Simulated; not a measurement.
# Magnetic orders of KNiF₃

KNiF₃ in the cubic space group Pm3̄m, with a = 4.000 Å. Several collinear patterns were run to self-consistency, and a Heisenberg model was made from the exchange couplings of one of them. Level: LDA+U, with U = 4.8 eV on Ni d.

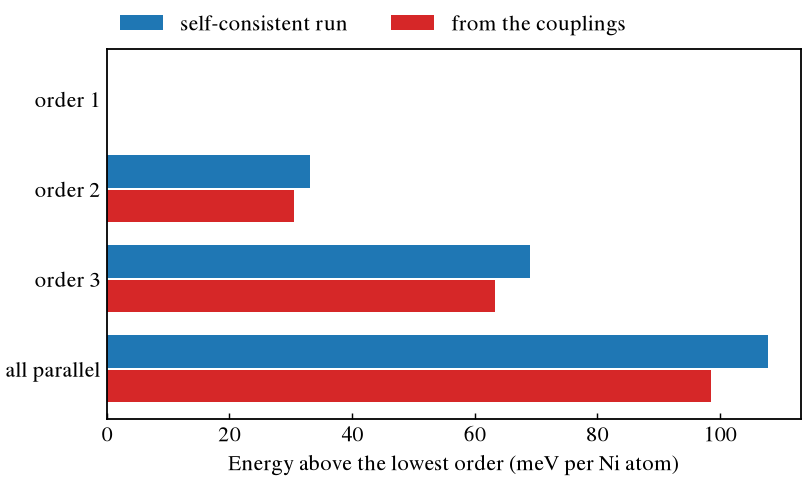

The table tells how many Ni neighbours at a given distance are antiparallel, for the strongest couplings that tell these orders apart (J in meV). Turning one neighbour from parallel to antiparallel adds 2J to the energy per atom.

```
       order  of 6 at 4.00 Å (J = −8.21)  of 12 at 5.66 Å (J = −0.15)  self-consistent (meV)  from couplings (meV)
     order 1                           6                            0                   0.00                  0.00
     order 2                           4                            8                   33.1                  30.5
     order 3                           2                            8                   69.1                  63.3
all parallel                           0                            0                  107.8                  98.6
```

Of the four collinear orders, order 1 is lowest, 33.1 meV under order 2. By the couplings that comes mainly from the neighbours at 4.00 Å, of which 6 point the other way in order 1 and 4 in order 2. The parallel order costs the most, 107.8 meV. Other patterns weren't tried. The couplings were taken from small rotations of the moments in the lowest state alone, yet they place the other orders to within 9.23 meV. The measured Néel temperature is about 245 K (arXiv:2110.13026).

Unless a measurement is named, the values are calculated.

What the underlying runs cost (LDA+U, spin-polarised, KNiF3, cutoff 420 eV), all on 4 threads of Arm Neoverse V2, shared host:

| run | atoms | k-mesh | wall time |
| --- | --- | --- | --- |
| SCF | 5 | 8×8×8 | 8.2 s |
| SCF | 10 | 4×8×8 | 3.4 s |
| SCF | 10 | 8×4×8 | 11 s |
| SCF | 10 | 8×8×4 | 10 s |
| SCF, exchange couplings and bands, from a saved state | 10 | 4×8×8 | 3 min |

Each time is that of one step. Some steps read the files of earlier runs, which need not all be listed here.
